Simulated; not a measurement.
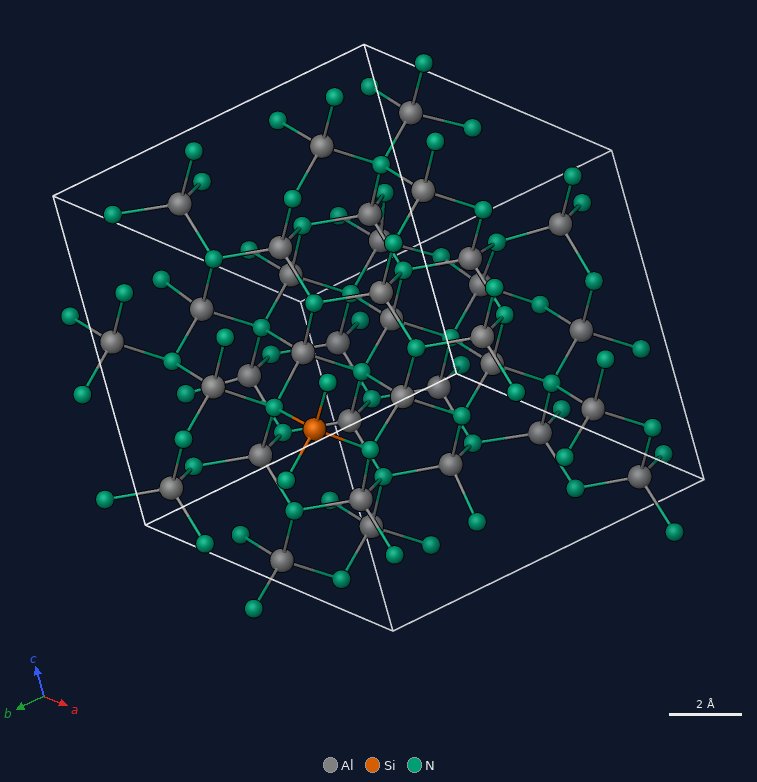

Figure 1. The starting structure (ball-and-stick view of the cell of the calculation, seen at an oblique angle; bonded neighbours outside the cell are drawn too). An atom can appear more than once, as a periodic image.

**Geometry relaxation, with input and output: Al30SiN32 (charge −1) (part 1 of 4)**

Al30SiN32 (defect cell, 63 atoms in the cell, total charge −1), computed with DFT PBE, scalar-relativistic, plane waves, PAW, spin-polarised.

The structure derives from an entry of the Crystallography Open Database.

**The input**
```yaml
crystal:
  lattice:
    - [6.2604911354, 5.4217443634, -5.0179604231]
    - [-6.2604911354, -5.4217443634, -5.0179604231]
    - [-6.2604911354, 5.4217443634, 5.0179604231]
  atoms:
    - { symbol: Al, position: [0.9190807325, 0.3765054841, 0.2889882081] }
    - { symbol: Al, position: [0.6666369054, -0.001908647, 0.6675805049] }
    - { symbol: Al, position: [0.9191021281, 0.1298177785, 0.0422647167] }
    - { symbol: Al, position: [0.1653065827, 0.2499921027, 0.4150040795] }
    - { symbol: Al, position: [0.6674387603, 0.7501366039, 0.4169893] }
    - { symbol: Al, position: [0.4129548403, 0.3729753841, 0.7885675285] }
    - { symbol: Al, position: [0.917251524, 0.8752027569, 0.7915599279] }
    - { symbol: Al, position: [0.1668788126, -0.0001869648, 0.1661077343] }
    - { symbol: Al, position: [0.6666418352, 0.4987415118, 0.1682549147] }
    - { symbol: Al, position: [0.4129661227, 0.1240713145, 0.5396689585] }
    - { symbol: Al, position: [0.9172566548, 0.6253777442, 0.5417466785] }
    - { symbol: Al, position: [0.1740528911, 0.7547796963, 0.9189562917] }
    - { symbol: Al, position: [0.419604219, 0.8771987511, 0.2910308262] }
    - { symbol: Al, position: [0.1668731252, 0.5004626609, 0.6667560617] }
    - { symbol: Al, position: [0.4195916566, 0.6282550022, 0.042092945] }
    - { symbol: Al, position: [0.8351780963, 0.3753741857, 0.7114624807] }
    - { symbol: Si, position: [0.0820815814, 0.4958995935, 0.0858640723] }
    - { symbol: Al, position: [0.8338078526, 0.1262165582, 0.4580315846] }
    - { symbol: Al, position: [0.0808338118, 0.2500950029, 0.8321611751] }
    - { symbol: Al, position: [0.3316071848, 0.3748098064, 0.2095025582] }
    - { symbol: Al, position: [0.8338076245, 0.8754662227, 0.2072713879] }
    - { symbol: Al, position: [0.5832514009, 0.4993648098, 0.5835681197] }
    - { symbol: Al, position: [0.082567256, -0.0003569401, 0.5826016697] }
    - { symbol: Al, position: [0.3331941568, 0.127337137, 0.9583359749] }
    - { symbol: Al, position: [0.8352143465, 0.6234383622, 0.959489588] }
    - { symbol: Al, position: [0.5846289853, 0.2509887322, 0.3342374905] }
    - { symbol: Al, position: [0.0808337027, 0.7483495303, 0.3304172323] }
    - { symbol: Al, position: [0.3332063865, 0.8745528708, 0.7055336995] }
    - { symbol: Al, position: [0.5876492749, 0.0038141697, 0.0835192327] }
    - { symbol: Al, position: [0.331599055, 0.6217782071, 0.4564664233] }
    - { symbol: Al, position: [0.5846327168, 0.7500902766, 0.8333206103] }
    - { symbol: "N", position: [0.986328916, 0.5575521426, 0.9284578962] }
    - { symbol: "N", position: [0.2218688923, 0.6782026479, 0.280769418] }
    - { symbol: "N", position: [0.9768407453, 0.3102672598, 0.6669365689] }
    - { symbol: "N", position: [0.2218582525, 0.4407604114, 0.0433492055] }
    - { symbol: "N", position: [0.4761578135, 0.559307205, 0.4165294226] }
    - { symbol: "N", position: [0.9755132728, 0.0591820103, 0.4160150007] }
    - { symbol: "N", position: [0.7282046596, 0.6837581252, 0.7917948856] }
    - { symbol: "N", position: [0.2236657523, 0.1848377984, 0.7914889991] }
    - { symbol: "N", position: [0.4744600897, 0.3102401237, 0.1673907158] }
    - { symbol: "N", position: [0.976843792, 0.809595443, 0.1662617943] }
    - { symbol: "N", position: [0.7282063496, 0.4360921223, 0.544137402] }
    - { symbol: "N", position: [0.2236601119, 0.9318552645, 0.5385008917] }
    - { symbol: "N", position: [0.4543512775, 0.0394320083, 0.9107225323], spin: 0.25 }
    - { symbol: "N", position: [0.7282237277, 0.1869148606, 0.2912166885] }
    - { symbol: "N", position: [0.4744572408, 0.8067496206, 0.6638896208] }
    - { symbol: "N", position: [0.728235631, 0.9367095325, 0.0409925032] }
    - { symbol: "N", position: [0.6385447064, 0.1747947525, 0.6848506973], spin: 0.25 }
    - { symbol: "N", position: [0.9279744167, 0.3262817186, 0.1000901928], spin: 0.25 }
    - { symbol: "N", position: [0.6430318606, 0.9337533066, 0.4577473568] }
    - { symbol: "N", position: [0.8933321553, 0.0594349906, 0.8334714912] }
    - { symbol: "N", position: [0.1439322766, 0.1826492034, 0.2082613104] }
    - { symbol: "N", position: [0.6430277278, 0.6849657255, 0.2089574804] }
    - { symbol: "N", position: [0.3906162703, 0.3086485966, 0.5816529159] }
    - { symbol: "N", position: [0.8929310377, 0.8094082044, 0.5832090913] }
    - { symbol: "N", position: [0.1411375396, 0.9328436269, 0.9580827109] }
    - { symbol: "N", position: [0.6379389929, 0.4524076072, 0.9631189137], spin: 0.25 }
    - { symbol: "N", position: [0.3923828906, 0.0584792317, 0.3315720629] }
    - { symbol: "N", position: [0.8933352475, 0.5595476882, 0.3335940469] }
    - { symbol: "N", position: [0.1411480378, 0.6827511571, 0.7079834703] }
    - { symbol: "N", position: [0.3973103653, 0.8119958813, 0.0850034765] }
    - { symbol: "N", position: [0.1439270355, 0.4353581301, 0.4609742158] }
    - { symbol: "N", position: [0.3923903954, 0.5605042243, 0.8335967749] }
  host:
    lattice:
      - [3.1302455677, 0.0, 0.0]
      - [-1.5651227838, 2.7108721817, 0.0]
      - [0.0, 0.0, 5.0179604231]
    atoms:
      - { symbol: Al, position: [0.3333333333, 0.6666666667, -0.0007713538] }
      - { symbol: Al, position: [0.6666666667, 0.3333333333, 0.4992286462] }
      - { symbol: "N", position: [0.3333333333, 0.6666666667, 0.3807713538] }
      - { symbol: "N", position: [0.6666666667, 0.3333333333, 0.8807713538] }
total_charge: -1
basis:
  ecutwfc: 420
  xc_grid: 2
kpoints:
  mp_grid: { grid: [2, 2, 2], shift: [0.5, 0.5, 0.5] }
hamiltonian:
  xc: pbe
scf:
  occupations: { method: gaussian, width: 0.01 }
output:
  forces: true
  stress: false
  eigenvalues: true
  populations: true
  charged_corrections:
    defect_position: [0.66705234, 0.25038568, 0.91666667]
    epsilon: [[8.2948, 0.0, 0.0], [0.0, 8.2948, 0.0], [0.0, 0.0, 9.8375]]
  write_density: true
  write_potential: true
  elf: true
  volumetric_format: npy
magnetization:
  spin_polarized: true
relax:
  adjacent_minimum: "off"
  f_tol: 0.025
  max_steps: 60
```

Run as:
```bash
dft run input.yaml --threads 8 --pin off --max-ram 22528MiB --backend cpu --events-out ev --progress --plain --runs-dir out
```

**Log**
```
Engine: dft, x86_64-unknown-linux-gnu
Pseudopotentials: kind: paw
Pseudopotential: Al, paw, valence charge 3, recommended cutoff 420 eV (normal), Al.paw
Pseudopotential: Si, paw, valence charge 4, recommended cutoff 420 eV (normal), Si.paw
Pseudopotential: N, paw, valence charge 5, recommended cutoff 420 eV (normal), N.paw
Functional definition: PBE
  parameter kappa = 0.804
  parameter beta = 0.06672455060314922
  exchange = pbe_x(kappa = kappa, mu = beta*pi^2/3)
  correlation = pbe_c(beta = beta)
Crystal: 63 atoms, lattice volume = 681.294 Å³
Basis set: ecut = 420 eV, 13335 PW (Γ), exchange–correlation on 144×144×144 points (8 copies of the dense FFT grid, shifted against one another)
Bands: 191, of which v1, the nominal top of the filled ones, is band 128 counted from 1 (127 counted from 0)
Symmetry: 1 space group operations
Space group: P1 (ITA 1), of the structure as read, at distance tolerance 8.8e-5 Å
Magnetic group: BNS 1.1 (UNI 1), of the structure as read, at distance tolerance 8.8e-5 Å
k-points: 4 of 8 (time reversal used)
Non-local potential: Al, projectors of the file, l = 0: 2, l = 1: 2, l = 2: 1
Non-local potential: Si, projectors of the file, l = 0: 2, l = 1: 2, l = 2: 2
Non-local potential: N, projectors of the file, l = 0: 2, l = 1: 2, l = 2: 1
PAW form: soft (Blöchl's): semilocal exchange-correlation on the pseudo side does not see the compensation charge
PAW one-centre angular grid: Al, 110 points (default); XC on 64 Gauss nodes
PAW one-centre angular grid: Si, 110 points (default); XC on 64 Gauss nodes
PAW one-centre angular grid: N, 110 points (default); XC on 64 Gauss nodes
Initial density: superposition of atomic densities (chi_scale 0.1, normalization cell, long waves kept (reshape's long-wave potential 0.10 eV rms))
Starting moments: Σ|m| = 1 μB on 4 of 63 sites
Initial wavefunctions: pseudopotential atomic-orbital guess
Functional: x = pbe(κ = 0.804, μ = 0.2195149727645171), c = pbe(β = 0.06672455060314922)
SCF iter   1: F=—  HF=-29162.245192 eV  |F-HF|=—  |Δ(HF+E_count)|=         —  Δρ=6.56e-2 (↑6.53e-2 ↓6.56e-2)  dr2=1.43e2  dr2_m=1.37e-1  M=1.000 μB ∫|m|=1.089 μB  β_m=0.30  ethr=3.10e-3  ⟨swp⟩=6.0  Hψ=6115  notcnv=0  defer=328
preconditioner: auto → Kerker (q_TF=auto, 2.316 Å⁻¹)  [metal: Δε(μ)=0.005 eV  Ē_g=13.997 eV  σ=0.010 eV  W_gap=0.29  n_scr=148 (ndim 8)  ℏωp=22.7 eV  f_vac=0.000  D(μ)=47.42/eV (n_scr^D=508)]
spin=Collinear: Kerker preconditioning applied to the charge; magnetization (m = ρ↑ − ρ↓) channel mixes plain (no charge-response kernel on spin).
SCF iter   2: F=—  HF=-29133.708287 eV  |F-HF|=—  |Δ(HF+E_count)|=    2.85e1  Δρ=3.70e-2 (↑3.62e-2 ↓3.70e-2)  dr2=4.68e1  dr2_m=1.16e-1  M=1.000 μB ∫|m|=1.087 μB  β_m=0.30  ethr=3.10e-3  ⟨swp⟩=2.2  Hψ=2824  notcnv=0  defer=450
preconditioner: auto → Resta (q_TF=auto, 2.316 Å⁻¹)  ε∞=3.8  [insulator: Δε(μ)=0.037 eV  Ē_g=13.478 eV  σ=0.010 eV  W_gap=0.99  n_scr=148 (ndim 8)  ℏωp=22.7 eV  f_vac=0.000  D(μ)=0.99/eV (n_scr^D=0)  ε∞_Penn≈3.8]
spin=Collinear: Resta preconditioning applied to the charge; magnetization (m = ρ↑ − ρ↓) channel mixes plain (no charge-response kernel on spin).
SCF iter   3: F=—  HF=-29122.010540 eV  |F-HF|=—  |Δ(HF+E_count)|=    1.17e1  Δρ=2.08e-2 (↑1.76e-2 ↓2.08e-2)  dr2=6.97e0  dr2_m=1.43e-1  M=1.000 μB ∫|m|=1.121 μB  β_m=0.30  ethr=3.10e-3  ⟨swp⟩=3.5  Hψ=2681  notcnv=0  defer=440
SCF iter   4: F=—  HF=-29121.266836 eV  |F-HF|=—  |Δ(HF+E_count)|=   7.44e-1  Δρ=1.49e-2 (↑1.27e-2 ↓1.49e-2)  dr2=3.19e0  dr2_m=9.90e-2  M=1.000 μB ∫|m|=1.104 μB  β_m=0.30  ethr=2.73e-3  ⟨swp⟩=2.1  Hψ=1729  notcnv=0  defer=440
SCF iter   5: F=—  HF=-29121.257272 eV  |F-HF|=—  |Δ(HF+E_count)|=   9.56e-3  Δρ=1.25e-2 (↑6.78e-3 ↓1.25e-2)  dr2=2.45e0  dr2_m=1.28e-1  M=1.000 μB ∫|m|=1.119 μB  β_m=0.30  ethr=1.25e-3  ⟨swp⟩=2.1  Hψ=1906  notcnv=0  defer=445
SCF iter   6: F=—  HF=-29121.234726 eV  |F-HF|=—  |Δ(HF+E_count)|=   2.25e-2  Δρ=1.13e-2 (↑2.91e-3 ↓1.13e-2)  dr2=2.15e0  dr2_m=1.42e-1  M=1.000 μB ∫|m|=1.111 μB  β_m=0.30  ethr=9.60e-4  ⟨swp⟩=1.9  Hψ=1606  notcnv=0  defer=446
SCF iter   7: F=—  HF=-29121.106169 eV  |F-HF|=—  |Δ(HF+E_count)|=   1.29e-1  Δρ=7.17e-3 (↑1.70e-3 ↓7.17e-3)  dr2=6.13e-1  dr2_m=9.08e-2  M=1.000 μB ∫|m|=1.095 μB  β_m=0.30  ethr=8.43e-4  ⟨swp⟩=2.0  Hψ=1525  notcnv=0  defer=446
SCF iter   8: F=—  HF=-29121.110329 eV  |F-HF|=—  |Δ(HF+E_count)|=   4.16e-3  Δρ=4.04e-3 (↑1.32e-3 ↓4.04e-3)  dr2=2.10e-1  dr2_m=2.82e-2  M=1.000 μB ∫|m|=1.085 μB  β_m=0.30  ethr=2.40e-4  ⟨swp⟩=1.6  Hψ=1192  notcnv=0  defer=449
SCF iter   9: F=—  HF=-29121.163632 eV  |F-HF|=—  |Δ(HF+E_count)|=   5.33e-2  Δρ=8.21e-3 (↑7.56e-4 ↓8.21e-3)  dr2=9.06e-1  dr2_m=9.72e-2  M=1.000 μB ∫|m|=1.112 μB  β_m=0.30  ethr=8.25e-5  ⟨swp⟩=3.0  Hψ=1584  notcnv=0  defer=449
SCF iter  10: F=—  HF=-29121.134744 eV  |F-HF|=—  |Δ(HF+E_count)|=   2.89e-2  Δρ=5.51e-3 (↑8.40e-4 ↓5.51e-3)  dr2=4.88e-1  dr2_m=3.78e-2  M=1.000 μB ∫|m|=1.095 μB  β_m=0.30  ethr=8.25e-5  ⟨swp⟩=2.0  Hψ=1615  notcnv=0  defer=449
SCF iter  11: F=—  HF=-29121.118692 eV  |F-HF|=—  |Δ(HF+E_count)|=   1.61e-2  Δρ=2.58e-3 (↑9.70e-4 ↓2.58e-3)  dr2=1.57e-1  dr2_m=5.18e-3  M=1.000 μB ∫|m|=1.084 μB  β_m=0.30  ethr=8.25e-5  ⟨swp⟩=2.0  Hψ=1377  notcnv=0  defer=441
SCF iter  12: F=—  HF=-29121.116188 eV  |F-HF|=—  |Δ(HF+E_count)|=   2.50e-3  Δρ=4.38e-3 (↑9.00e-4 ↓4.38e-3)  dr2=2.09e-1  dr2_m=3.64e-2  M=1.000 μB ∫|m|=1.090 μB  β_m=0.30  ethr=6.17e-5  ⟨swp⟩=1.6  Hψ=1094  notcnv=0  defer=441
SCF iter  13: F=—  HF=-29121.148426 eV  |F-HF|=—  |Δ(HF+E_count)|=   3.22e-2  Δρ=8.36e-3 (↑3.73e-4 ↓8.36e-3)  dr2=8.54e-1  dr2_m=1.15e-1  M=1.000 μB ∫|m|=1.111 μB  β_m=0.30  ethr=6.17e-5  ⟨swp⟩=2.0  Hψ=1477  notcnv=0  defer=441
SCF iter  14: F=—  HF=-29121.139565 eV  |F-HF|=—  |Δ(HF+E_count)|=   8.86e-3  Δρ=5.96e-3 (↑4.25e-4 ↓5.96e-3)  dr2=5.17e-1  dr2_m=4.95e-2  M=1.000 μB ∫|m|=1.103 μB  β_m=0.30  ethr=6.17e-5  ⟨swp⟩=2.0  Hψ=1599  notcnv=0  defer=441
SCF iter  15: F=—  HF=-29121.129955 eV  |F-HF|=—  |Δ(HF+E_count)|=   9.61e-3  Δρ=6.58e-3 (↑4.62e-4 ↓6.58e-3)  dr2=5.34e-1  dr2_m=7.00e-2  M=1.000 μB ∫|m|=1.104 μB  β_m=0.30  ethr=6.17e-5  ⟨swp⟩=2.5  Hψ=1751  notcnv=0  defer=441
SCF iter  16: F=—  HF=-29121.156496 eV  |F-HF|=—  |Δ(HF+E_count)|=   2.65e-2  Δρ=7.94e-3 (↑5.77e-4 ↓7.94e-3)  dr2=9.16e-1  dr2_m=8.79e-2  M=1.000 μB ∫|m|=1.106 μB  β_m=0.30  ethr=6.17e-5  ⟨swp⟩=2.4  Hψ=1563  notcnv=0  defer=438
SCF iter  17: F=—  HF=-29121.143756 eV  |F-HF|=—  |Δ(HF+E_count)|=   1.27e-2  Δρ=6.24e-3 (↑9.91e-4 ↓6.24e-3)  dr2=6.78e-1  dr2_m=4.42e-2  M=1.000 μB ∫|m|=1.097 μB  β_m=0.30  ethr=6.17e-5  ⟨swp⟩=2.0  Hψ=1584  notcnv=0  defer=438
Mixer restart at iter 17: flushing history
spin-set hold released at iteration 17 (site moments' squared step at or under half its running peak, from the soft ceiling on): the magnetisation degrees of freedom join the quasi-Newton model from the next iteration; the mixer history was flushed
SCF iter  18: F=—  HF=-29121.232577 eV  |F-HF|=—  |Δ(HF+E_count)|=   8.88e-2  Δρ=1.14e-2 (↑1.22e-3 ↓1.14e-2)  dr2=1.69e0  dr2_m=1.89e-1  M=1.000 μB ∫|m|=1.134 μB  β_m=0.20  ethr=6.17e-5  ⟨swp⟩=3.5  Hψ=2012  notcnv=0  defer=438  recentre
SCF iter  19: F=—  HF=-29121.122403 eV  |F-HF|=—  |Δ(HF+E_count)|=   1.10e-1  Δρ=5.59e-3 (↑6.01e-4 ↓5.59e-3)  dr2=3.31e-1  dr2_m=5.64e-2  M=1.000 μB ∫|m|=1.096 μB  β_m=0.33  ethr=6.17e-5  ⟨swp⟩=2.2  Hψ=2353  notcnv=0  defer=444
SCF iter  20: F=—  HF=-29121.120716 eV  |F-HF|=—  |Δ(HF+E_count)|=   1.69e-3  Δρ=3.01e-3 (↑4.48e-4 ↓3.01e-3)  dr2=8.40e-2  dr2_m=1.81e-2  M=1.000 μB ∫|m|=1.087 μB  β_m=0.05  ethr=6.17e-5  ⟨swp⟩=1.5  Hψ=1341  notcnv=0  defer=444
SCF iter  21: F=—  HF=-29121.122627 eV  |F-HF|=—  |Δ(HF+E_count)|=   1.91e-3  Δρ=2.79e-3 (↑5.67e-4 ↓2.79e-3)  dr2=1.43e-1  dr2_m=8.39e-3  M=1.000 μB ∫|m|=1.087 μB  β_m=0.23  ethr=3.29e-5  ⟨swp⟩=1.5  Hψ=1087  notcnv=0  defer=446
SCF iter  22: F=—  HF=-29121.122049 eV  |F-HF|=—  |Δ(HF+E_count)|=   5.77e-4  Δρ=2.71e-3 (↑2.09e-4 ↓2.71e-3)  dr2=8.27e-2  dr2_m=1.30e-2  M=1.000 μB ∫|m|=1.089 μB  β_m=0.21  ethr=3.29e-5  ⟨swp⟩=1.8  Hψ=1088  notcnv=0  defer=446
SCF iter  23: F=—  HF=-29121.121822 eV  |F-HF|=—  |Δ(HF+E_count)|=   2.28e-4  Δρ=2.01e-3 (↑1.34e-4 ↓2.01e-3)  dr2=4.66e-2  dr2_m=7.05e-3  M=1.000 μB ∫|m|=1.088 μB  β_m=0.37  ethr=3.24e-5  ⟨swp⟩=1.0  Hψ=1082  notcnv=0  defer=446
SCF iter  24: F=—  HF=-29121.121465 eV  |F-HF|=—  |Δ(HF+E_count)|=   3.57e-4  Δρ=8.80e-4 (↑5.05e-5 ↓8.80e-4)  dr2=9.37e-3  dr2_m=1.31e-3  M=1.000 μB ∫|m|=1.087 μB  β_m=0.47  ethr=1.83e-5  ⟨swp⟩=1.5  Hψ=1086  notcnv=0  defer=446
SCF iter  25: F=—  HF=-29121.120834 eV  |F-HF|=—  |Δ(HF+E_count)|=   6.30e-4  Δρ=4.33e-5 (↑1.50e-5 ↓4.33e-5)  dr2=2.85e-5  dr2_m=2.64e-6  M=1.000 μB ∫|m|=1.087 μB  β_m=0.57  ethr=3.68e-6  ⟨swp⟩=1.2  Hψ=1244  notcnv=0  defer=446
SCF iter  26: F=—  HF=-29121.120837 eV  |F-HF|=—  |Δ(HF+E_count)|=   2.40e-6  Δρ=3.51e-5 (↑8.33e-6 ↓3.51e-5)  dr2=1.27e-5  dr2_m=2.12e-6  M=1.000 μB ∫|m|=1.087 μB  β_m=0.70  ethr=6.13e-9  ⟨swp⟩=26.0  Hψ=15330  notcnv=0
SCF iter  27: F=—  HF=-29121.120838 eV  |F-HF|=—  |Δ(HF+E_count)|=   1.17e-6  Δρ=7.13e-5 (↑3.58e-6 ↓7.13e-5)  dr2=6.35e-5  dr2_m=7.96e-6  M=1.000 μB ∫|m|=1.087 μB  β_m=0.66  ethr=4.97e-9  ⟨swp⟩=8.4  Hψ=7998  notcnv=0  recentre
SCF iter  28: F=—  HF=-29121.120837 eV  |F-HF|=—  |Δ(HF+E_count)|=   7.62e-7  Δρ=2.52e-5 (↑3.97e-6 ↓2.52e-5)  dr2=9.90e-6  dr2_m=8.32e-7  M=1.000 μB ∫|m|=1.087 μB  β_m=0.47  ethr=4.97e-9  ⟨swp⟩=7.0  Hψ=8411  notcnv=0
SCF iter  29: F=—  HF=-29121.120837 eV  |F-HF|=—  |Δ(HF+E_count)|=   1.19e-7  Δρ=1.14e-5 (↑2.08e-6 ↓1.14e-5)  dr2=2.12e-6  dr2_m=1.60e-7  M=1.000 μB ∫|m|=1.087 μB  β_m=0.68  ethr=3.88e-9  ⟨swp⟩=7.8  Hψ=7387  notcnv=0
SCF iter  30: F=-29121.120837 eV  HF=-29121.120837 eV  |F-HF|=1.23e-7  |Δ(HF+E_count)|=   1.68e-8  Δρ=2.98e-6 (↑6.75e-7 ↓2.98e-6)  dr2=1.48e-7  dr2_m=1.09e-8  M=1.000 μB ∫|m|=1.087 μB  ethr=8.32e-10  ⟨swp⟩=7.4  Hψ=7164  notcnv=0
SCF 1 converged in 30 iterations: F = -29121.120837 eV  dr2 = 1.48e-7
  greatest PAW one-centre occupation: 0.797 electrons in one spin orbital (limit 2), on the N atom at site 47 (counted from 0), in its partial waves of l = 0
```

Timing: a run of the PBE relaxation behind this (63 atoms in its input) took 2 min of wall time on 8 threads of Intel Xeon 6975P-C (Granite Rapids), with a peak memory of 4.8 GiB. The machine was shared, so the time is rough. The program was a development build.
